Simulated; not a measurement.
## B2SiHClOF2: molecular dynamics (part 1 of 3)

System: B2SiHClOF2, SMILES FB(Cl)B1O[SiH]1F.
Method: UKS revPBE-d4/6-31G*.

The geometry comes from this level: PBE0-D4/def2-TZVP. Figures and captions count atoms from 1; the log counts them from 0 in places.

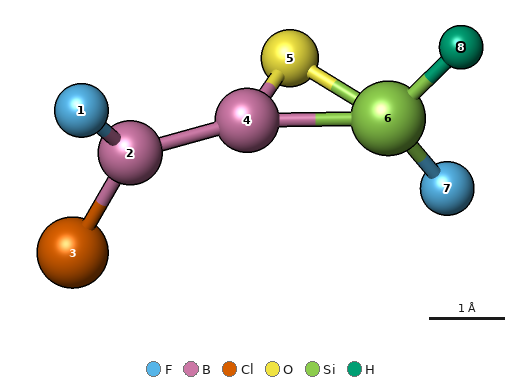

**Figure 1.** The input geometry (ball-and-stick view, seen at a tilt; atoms are numbered from 1 in the order of the input).

**The input**
```yaml
crystal:
  periodic: [false, false, false]
  atoms:
    - {symbol: F, position_ang: [-1.982557, -1.835142, 0.967676]}
    - {symbol: B, position_ang: [-0.859397, -1.650772, 0.305676]}
    - {symbol: Cl, position_ang: [0.072158, -3.066175, -0.140870]}
    - {symbol: B, position_ang: [-0.239462, -0.127032, -0.038043]}
    - {symbol: O, position_ang: [-0.282357, 0.736383, -1.086416]}
    - {symbol: Si, position_ang: [0.773717, 1.471142, 0.044843]}
    - {symbol: F, position_ang: [2.265707, 1.574795, -0.493386]}
    - {symbol: H, position_ang: [0.344391, 2.839603, 0.384721]}
basis:
  gaussian: {orbitals: "6-31G*"}
magnetization: {spin_polarized: true, initial_magnetization: 0}
hamiltonian: {xc: {name: revPBE}, dispersion: d4}
md: {timestep: 2 fs, n_steps: 50, ensemble: nvt_nose_hoover, temperature: 500, initial_velocities: maxwell_boltzmann, seed: 877}
```

Run on 4 threads of Arm Neoverse V1, 23 GiB of memory available, shared host.

Command:
```bash
dft run in.yaml --threads 4 --pin off --events-out ev --progress --plain --max-ram 10444MiB
```

**The program's output**
```
Functional definition: revPBE
  name "revPBE"
  cite "Zhang & Yang, Phys. Rev. Lett. 80, 890 (1998) doi:10.1103/PhysRevLett.80.890"
  cite "Perdew, Burke & Ernzerhof, Phys. Rev. Lett. 77, 3865 (1996) doi:10.1103/PhysRevLett.77.3865"
  parameter kappa = 1.245
  parameter beta = 0.06672455060314922
  exchange = pbe_x(kappa = kappa, mu = beta*pi^2/3)
  correlation = pbe_c(beta = beta)
1138 factors; their error is unknown
mean field evaluation 1: about -29240.2570 eV, gradient 4.2e1 eV
mean field evaluation 2: about -29198.8985 eV, gradient 1.1e2 eV
mean field evaluation 4: about -29246.1063 eV, gradient 9.3e0 eV
mean field evaluation 8: about -29246.3841 eV, gradient 2.8e-1 eV
mean field evaluation 16: about -29246.2922 eV, gradient 4.4e-4 eV
mean field -29246.29218384 eV, -1074.7814139073 hartree, gradient 8.4e-6 eV, S^2 0.000000; 0 other end points of the search recorded, 0 dependent functions left out
the calculation of the forces begins
reference -29246.29222897 eV, -1074.7814155659 hartree; 34, 34 occupied and 81, 81 virtual orbitals, 1138 factors
md step     0: t =     0.00 fs  T =   500.0 K  F+E_penalty+E_count = -29246.87285713 eV  E_kin = 0.387780 eV  conserved = -29246.48507713 eV  (34 SCF iters)
these checks for a lower state are left out or cut short: starts, cluster_reference, orbital_swaps, neighbouring_geometries, increment
1138 factors; their error is unknown
mean field -29246.27187497 eV, -1074.7806675702 hartree, gradient 2.6e-5 eV, S^2 0.000000; 0 other end points of the search recorded, 0 dependent functions left out
the calculation of the forces begins
reference -29246.27192016 eV, -1074.7806692309 hartree; 34, 34 occupied and 81, 81 virtual orbitals, 1138 factors
md step     1: t =     2.00 fs  T =   476.7 K  F+E_penalty+E_count = -29246.85394981 eV  E_kin = 0.369686 eV  conserved = -29246.48426554 eV  (33 SCF iters, 7 dispersion substeps)
[... from here on the SCF iterations and repeated set-up lines of each step are left out, up to the last step ...]
md step     2: t =     4.00 fs  T =   429.9 K  F+E_penalty+E_count = -29246.81745842 eV  E_kin = 0.333382 eV  conserved = -29246.48409415 eV  (33 SCF iters, 7 dispersion substeps)
md step     3: t =     6.00 fs  T =   369.6 K  F+E_penalty+E_count = -29246.76941889 eV  E_kin = 0.286638 eV  conserved = -29246.48284758 eV  (34 SCF iters, 7 dispersion substeps)
md step     4: t =     8.00 fs  T =   317.7 K  F+E_penalty+E_count = -29246.72822814 eV  E_kin = 0.246429 eV  conserved = -29246.48196344 eV  (35 SCF iters, 7 dispersion substeps)
md step     5: t =    10.00 fs  T =   289.4 K  F+E_penalty+E_count = -29246.70657697 eV  E_kin = 0.224458 eV  conserved = -29246.48243674 eV  (35 SCF iters, 7 dispersion substeps)
md step     6: t =    12.00 fs  T =   277.6 K  F+E_penalty+E_count = -29246.69774327 eV  E_kin = 0.215281 eV  conserved = -29246.48299800 eV  (35 SCF iters, 7 dispersion substeps)
md step     7: t =    14.00 fs  T =   274.8 K  F+E_penalty+E_count = -29246.69445797 eV  E_kin = 0.213160 eV  conserved = -29246.48212198 eV  (35 SCF iters, 7 dispersion substeps)
md step     8: t =    16.00 fs  T =   290.7 K  F+E_penalty+E_count = -29246.70677452 eV  E_kin = 0.225458 eV  conserved = -29246.48251630 eV  (36 SCF iters, 7 dispersion substeps)
md step     9: t =    18.00 fs  T =   314.0 K  F+E_penalty+E_count = -29246.72675615 eV  E_kin = 0.243540 eV  conserved = -29246.48489715 eV  (36 SCF iters, 7 dispersion substeps)
md step    10: t =    20.00 fs  T =   310.4 K  F+E_penalty+E_count = -29246.72321166 eV  E_kin = 0.240744 eV  conserved = -29246.48471990 eV  (35 SCF iters, 7 dispersion substeps)
md step    11: t =    22.00 fs  T =   282.9 K  F+E_penalty+E_count = -29246.69913436 eV  E_kin = 0.219413 eV  conserved = -29246.48258879 eV  (34 SCF iters, 7 dispersion substeps)
md step    12: t =    24.00 fs  T =   267.2 K  F+E_penalty+E_count = -29246.68548969 eV  E_kin = 0.207192 eV  conserved = -29246.48181213 eV  (34 SCF iters, 7 dispersion substeps)
md step    13: t =    26.00 fs  T =   276.3 K  F+E_penalty+E_count = -29246.69338744 eV  E_kin = 0.214270 eV  conserved = -29246.48335293 eV  (36 SCF iters, 7 dispersion substeps)
md step    14: t =    28.00 fs  T =   285.0 K  F+E_penalty+E_count = -29246.70050427 eV  E_kin = 0.221013 eV  conserved = -29246.48455304 eV  (35 SCF iters, 7 dispersion substeps)
md step    15: t =    30.00 fs  T =   274.4 K  F+E_penalty+E_count = -29246.69008769 eV  E_kin = 0.212801 eV  conserved = -29246.48325119 eV  (36 SCF iters, 7 dispersion substeps)
md step    16: t =    32.00 fs  T =   259.7 K  F+E_penalty+E_count = -29246.67759575 eV  E_kin = 0.201435 eV  conserved = -29246.48306805 eV  (36 SCF iters, 7 dispersion substeps)
md step    17: t =    34.00 fs  T =   245.0 K  F+E_penalty+E_count = -29246.66596418 eV  E_kin = 0.189990 eV  conserved = -29246.48385226 eV  (36 SCF iters, 7 dispersion substeps)
md step    18: t =    36.00 fs  T =   222.2 K  F+E_penalty+E_count = -29246.64617866 eV  E_kin = 0.172349 eV  conserved = -29246.48268743 eV  (36 SCF iters, 7 dispersion substeps)
md step    19: t =    38.00 fs  T =   209.6 K  F+E_penalty+E_count = -29246.63419676 eV  E_kin = 0.162555 eV  conserved = -29246.48148448 eV  (36 SCF iters, 7 dispersion substeps)
md step    20: t =    40.00 fs  T =   226.9 K  F+E_penalty+E_count = -29246.64729136 eV  E_kin = 0.175975 eV  conserved = -29246.48224262 eV  (35 SCF iters, 7 dispersion substeps)
md step    21: t =    42.00 fs  T =   260.8 K  F+E_penalty+E_count = -29246.67419568 eV  E_kin = 0.202233 eV  conserved = -29246.48418947 eV  (35 SCF iters, 7 dispersion substeps)
md step    22: t =    44.00 fs  T =   279.5 K  F+E_penalty+E_count = -29246.68714497 eV  E_kin = 0.216731 eV  conserved = -29246.48417428 eV  (36 SCF iters, 7 dispersion substeps)
md step    23: t =    46.00 fs  T =   283.4 K  F+E_penalty+E_count = -29246.68636871 eV  E_kin = 0.219810 eV  conserved = -29246.48200595 eV  (35 SCF iters, 7 dispersion substeps)
md step    24: t =    48.00 fs  T =   301.9 K  F+E_penalty+E_count = -29246.69933538 eV  E_kin = 0.234112 eV  conserved = -29246.48251829 eV  (36 SCF iters, 7 dispersion substeps)
md step    25: t =    50.00 fs  T =   330.0 K  F+E_penalty+E_count = -29246.72050139 eV  E_kin = 0.255906 eV  conserved = -29246.48397889 eV  (35 SCF iters, 7 dispersion substeps)
md step    26: t =    52.00 fs  T =   344.9 K  F+E_penalty+E_count = -29246.72946664 eV  E_kin = 0.267518 eV  conserved = -29246.48365317 eV  (35 SCF iters, 7 dispersion substeps)
md step    27: t =    54.00 fs  T =   347.4 K  F+E_penalty+E_count = -29246.72852385 eV  E_kin = 0.269457 eV  conserved = -29246.48324042 eV  (35 SCF iters, 7 dispersion substeps)
md step    28: t =    56.00 fs  T =   343.0 K  F+E_penalty+E_count = -29246.72289951 eV  E_kin = 0.266011 eV  conserved = -29246.48361205 eV  (35 SCF iters, 7 dispersion substeps)
md step    29: t =    58.00 fs  T =   328.0 K  F+E_penalty+E_count = -29246.70826232 eV  E_kin = 0.254405 eV  conserved = -29246.48314560 eV  (35 SCF iters, 7 dispersion substeps)
md step    30: t =    60.00 fs  T =   316.5 K  F+E_penalty+E_count = -29246.69412471 eV  E_kin = 0.245430 eV  conserved = -29246.48053714 eV  (34 SCF iters, 7 dispersion substeps)
md step    31: t =    62.00 fs  T =   348.7 K  F+E_penalty+E_count = -29246.71621334 eV  E_kin = 0.270408 eV  conserved = -29246.48038205 eV  (34 SCF iters, 7 dispersion substeps)
md step    32: t =    64.00 fs  T =   425.0 K  F+E_penalty+E_count = -29246.77549280 eV  E_kin = 0.329599 eV  conserved = -29246.48374867 eV  (36 SCF iters, 7 dispersion substeps)
md step    33: t =    66.00 fs  T =   491.8 K  F+E_penalty+E_count = -29246.82511201 eV  E_kin = 0.381439 eV  conserved = -29246.48548969 eV  (35 SCF iters, 7 dispersion substeps)
md step    34: t =    68.00 fs  T =   512.9 K  F+E_penalty+E_count = -29246.83692271 eV  E_kin = 0.397748 eV  conserved = -29246.48537876 eV  (35 SCF iters, 7 dispersion substeps)
md step    35: t =    70.00 fs  T =   486.4 K  F+E_penalty+E_count = -29246.81137237 eV  E_kin = 0.377220 eV  conserved = -29246.48475397 eV  (34 SCF iters, 7 dispersion substeps)
md step    36: t =    72.00 fs  T =   424.3 K  F+E_penalty+E_count = -29246.75828276 eV  E_kin = 0.329088 eV  conserved = -29246.48384870 eV  (35 SCF iters, 7 dispersion substeps)
md step    37: t =    74.00 fs  T =   348.2 K  F+E_penalty+E_count = -29246.69367558 eV  E_kin = 0.270056 eV  conserved = -29246.48177624 eV  (35 SCF iters, 7 dispersion substeps)
md step    38: t =    76.00 fs  T =   296.8 K  F+E_penalty+E_count = -29246.64950335 eV  E_kin = 0.230185 eV  conserved = -29246.48048255 eV  (35 SCF iters, 7 dispersion substeps)
md step    39: t =    78.00 fs  T =   288.9 K  F+E_penalty+E_count = -29246.64268696 eV  E_kin = 0.224071 eV  conserved = -29246.48260793 eV  (36 SCF iters, 7 dispersion substeps)
md step    40: t =    80.00 fs  T =   296.1 K  F+E_penalty+E_count = -29246.64576970 eV  E_kin = 0.229634 eV  conserved = -29246.48305064 eV  (35 SCF iters, 7 dispersion substeps)
md step    41: t =    82.00 fs  T =   308.4 K  F+E_penalty+E_count = -29246.65062652 eV  E_kin = 0.239194 eV  conserved = -29246.48146769 eV  (34 SCF iters, 7 dispersion substeps)
md step    42: t =    84.00 fs  T =   347.5 K  F+E_penalty+E_count = -29246.67759173 eV  E_kin = 0.269484 eV  conserved = -29246.48163121 eV  (34 SCF iters, 7 dispersion substeps)
md step    43: t =    86.00 fs  T =   407.6 K  F+E_penalty+E_count = -29246.72271577 eV  E_kin = 0.316093 eV  conserved = -29246.48426068 eV  (34 SCF iters, 7 dispersion substeps)
md step    44: t =    88.00 fs  T =   440.8 K  F+E_penalty+E_count = -29246.74568008 eV  E_kin = 0.341862 eV  conserved = -29246.48616112 eV  (34 SCF iters, 7 dispersion substeps)
md step    45: t =    90.00 fs  T =   412.6 K  F+E_penalty+E_count = -29246.71743388 eV  E_kin = 0.319967 eV  conserved = -29246.48460797 eV  (34 SCF iters, 7 dispersion substeps)
md step    46: t =    92.00 fs  T =   338.5 K  F+E_penalty+E_count = -29246.65483067 eV  E_kin = 0.262536 eV  conserved = -29246.48372609 eV  (35 SCF iters, 7 dispersion substeps)
md step    47: t =    94.00 fs  T =   239.4 K  F+E_penalty+E_count = -29246.57291396 eV  E_kin = 0.185647 eV  conserved = -29246.48207486 eV  (34 SCF iters, 7 dispersion substeps)
md step    48: t =    96.00 fs  T =   153.0 K  F+E_penalty+E_count = -29246.49937327 eV  E_kin = 0.118667 eV  conserved = -29246.47788007 eV  (35 SCF iters, 7 dispersion substeps)
md step    49: t =    98.00 fs  T =   148.3 K  F+E_penalty+E_count = -29246.49300181 eV  E_kin = 0.115026 eV  conserved = -29246.47703857 eV  (35 SCF iters, 7 dispersion substeps)
these checks for a lower state are left out or cut short: starts, cluster_reference, orbital_swaps, neighbouring_geometries, increment
1138 factors; their error is unknown
mean field -29245.99082965 eV, -1074.7703393451 hartree, gradient 1.3e-5 eV, S^2 0.000000; 0 other end points of the search recorded, 0 dependent functions left out
the calculation of the forces begins
reference -29245.99087535 eV, -1074.7703410246 hartree; 34, 34 occupied and 81, 81 virtual orbitals, 1138 factors
1138 factors; their error is unknown
mean field evaluation 416: about -29239.8519 eV, gradient 4.1e1 eV
mean field -29245.99082965 eV, -1074.7703393451 hartree, gradient 1.3e-5 eV, S^2 0.000000; 1 other end points of the search recorded, 0 dependent functions left out
the calculation of the forces begins
reference -29245.99087535 eV, -1074.7703410246 hartree; 34, 34 occupied and 81, 81 virtual orbitals, 1138 factors
md step    50: t =   100.00 fs  T =   240.1 K  F+E_penalty+E_count = -29246.56582774 eV  E_kin = 0.186235 eV  conserved = -29246.48118428 eV  (35 SCF iters, 7 dispersion substeps)
```

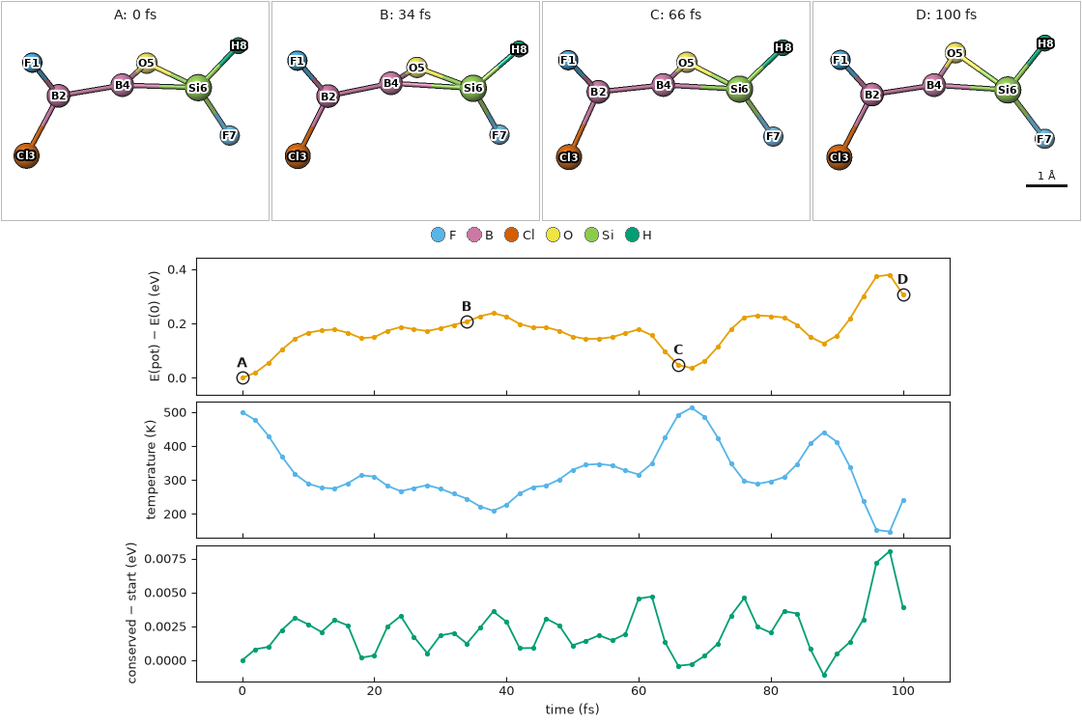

**Figure 2.** Frames of the molecular dynamics (ball-and-stick, seen at a tilt) above the curves, on which the letters mark them. The trajectory kept here has 51 frames over 100 fs. The temperature starts at 500 K, ranges from 148 to 513 K and averages 345 K over the second half. The potential energy ends 0.307 eV above its first value. The conserved quantity stays within 0.0091 eV. After an unweighted best fit of the last frame on the first, the root-mean-square displacement is 0.14 Å, and O5 has moved furthest (0.24 Å).

```
Total energy: -29246.56587344 eV, -1074.7914718147 hartree
Atom 0 at    -2.069559    -1.860987     0.870105 Å, force    -0.631151     0.027478     0.661956 eV/Å
Atom 1 at    -0.868740    -1.595982     0.419298 Å, force     0.984890    -1.063056    -1.552400 eV/Å
Atom 2 at     0.130831    -3.058122    -0.116591 Å, force    -0.382792     0.740538     0.472067 eV/Å
Atom 3 at    -0.223420    -0.118714    -0.054096 Å, force    -1.060705    -1.276404     0.668900 eV/Å
Atom 4 at    -0.532797     0.796375    -1.012827 Å, force     0.495338    -0.073402    -0.382961 eV/Å
Atom 5 at     0.811585     1.399575     0.023724 Å, force     1.942864     2.241605    -0.187351 eV/Å
Atom 6 at     2.400110     1.608674    -0.525585 Å, force    -1.830883    -0.259878     0.288011 eV/Å
Atom 7 at     0.235574     2.770024     0.350789 Å, force     0.482440    -0.336881     0.031778 eV/Å
Dipole moment:    -0.116606     0.243989     0.276500 e Å
```

**Trajectory as extended XYZ (Å, eV, eV/Å), 51 frames, from step=0 to step=50**
```
8
Properties=species:S:1:pos:R:3:forces:R:3 step=0 time_fs=0.0 energy=-29246.87286 temperature=500.0
F    -1.9826   -1.8351    0.9677   -0.8219  -0.1236   0.4906
B    -0.8594   -1.6508    0.3057    0.3711   0.4931  -0.2654
Cl    0.0722   -3.0662   -0.1409    0.3722  -0.5047  -0.1742
B    -0.2395   -0.1270   -0.0380   -0.0867  -0.6511   0.5881
O    -0.2824    0.7364   -1.0864   -0.7519   0.0899  -1.4214
Si    0.7737    1.4711    0.0448   -0.1518   0.2810   1.1949
F     2.2657    1.5748   -0.4934    1.2496   0.0873  -0.4647
H     0.3444    2.8396    0.3847   -0.1806   0.3281   0.0523
8
Properties=species:S:1:pos:R:3:forces:R:3 step=1 time_fs=2.0 energy=-29246.85395 temperature=476.7
F    -1.9834   -1.8456    0.9669   -0.5184  -0.0061   0.2405
B    -0.8593   -1.6517    0.2890    0.0268   0.7032   0.1584
Cl    0.0684   -3.0608   -0.1374    0.5210  -0.7053  -0.2909
B    -0.2329   -0.1152   -0.0357   -0.2574  -1.1425   0.6906
O    -0.2762    0.7271   -1.0870   -0.6121   0.3334  -1.4401
Si    0.7815    1.4767    0.0547   -0.7050   0.1780   1.1272
F     2.2582    1.5699   -0.5041    1.5023   0.2528  -0.5150
H     0.2501    2.8168    0.3671    0.0427   0.3865   0.0293
8
Properties=species:S:1:pos:R:3:forces:R:3 step=2 time_fs=4.0 energy=-29246.81746 temperature=429.9
F    -1.9854   -1.8561    0.9666   -0.1913   0.1294  -0.0338
B    -0.8592   -1.6501    0.2730   -0.3467   0.7416   0.6173
Cl    0.0651   -3.0563   -0.1343    0.6387  -0.8476  -0.3919
B    -0.2272   -0.1074   -0.0309   -0.3801  -1.3029   0.5299
O    -0.2715    0.7186   -1.0911   -0.4274   0.4106  -1.1745
Si    0.7883    1.4825    0.0662   -1.2449   0.3363   1.0066
F     2.2538    1.5656   -0.5158    1.5785   0.3809  -0.5100
H     0.1574    2.8088    0.3506    0.3731   0.1517  -0.0435
```

Cost: the run behind this (8 atoms in its input) took 1.7 min of wall time on 4 threads of Arm Neoverse V1. The machine was shared, and the program was a development build.
